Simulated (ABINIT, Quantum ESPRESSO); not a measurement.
# One crystal, two programs: phonons of Al

Aluminum (Al) in the cubic space group Fm3̄m, a = 4.036 Å. All runs use PBE.

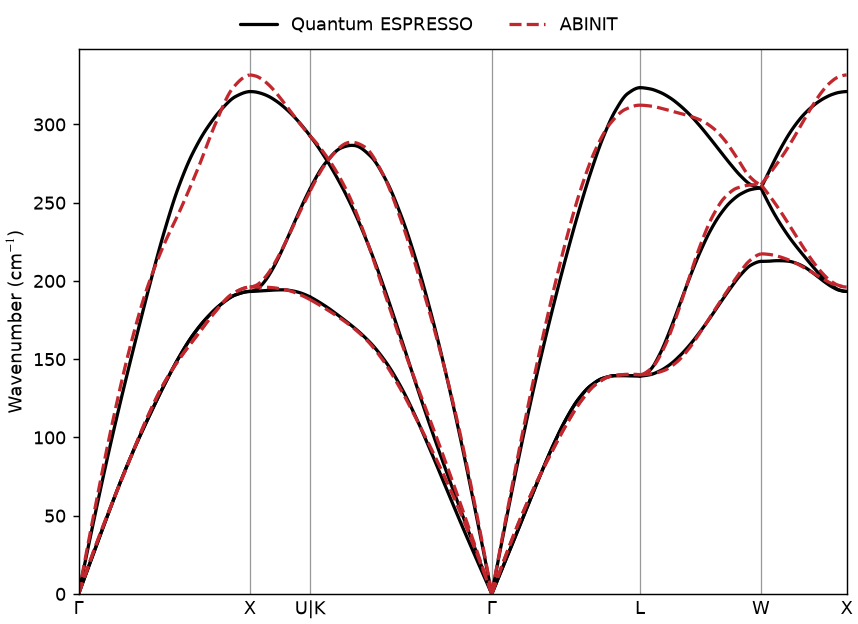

| branch at X | Quantum ESPRESSO (cm⁻¹) | ABINIT (cm⁻¹) |
| --- | --- | --- |
| 1 | 193 | 196 |
| 2 | 193 | 196 |
| 3 | 321 | 332 |

At the labelled points that lie on all the meshes, no frequency differs by more than 11.2 cm⁻¹, or 3.4 % of the highest one. Besides the program, at least the smearing, the cutoffs and the k-point meshes differ between the runs.

Values given without a source come from calculations.

Measured cost of this study's runs, whether or not they are used above (PBE, Al, 1 atom), on shared hosts:

| program | run | k-mesh | cutoff | q-mesh | hardware | wall time |
| --- | --- | --- | --- | --- | --- | --- |
| Quantum ESPRESSO's ph.x | phonons by linear response | 18×18×18 | 40 Ry | 6×6×6 | 4 MPI ranks of Intel Xeon at 2.70GHz | 38 min |
| Quantum ESPRESSO's matdyn.x | phonon dispersion | 18×18×18 | 40 Ry | 6×6×6 | 1 thread of Intel Xeon at 2.70GHz | 0.71 s |

Each time is that of one step. Some steps read the files of earlier runs, which need not all be listed here.

[This study's Quantum ESPRESSO runs used version 7.5.]
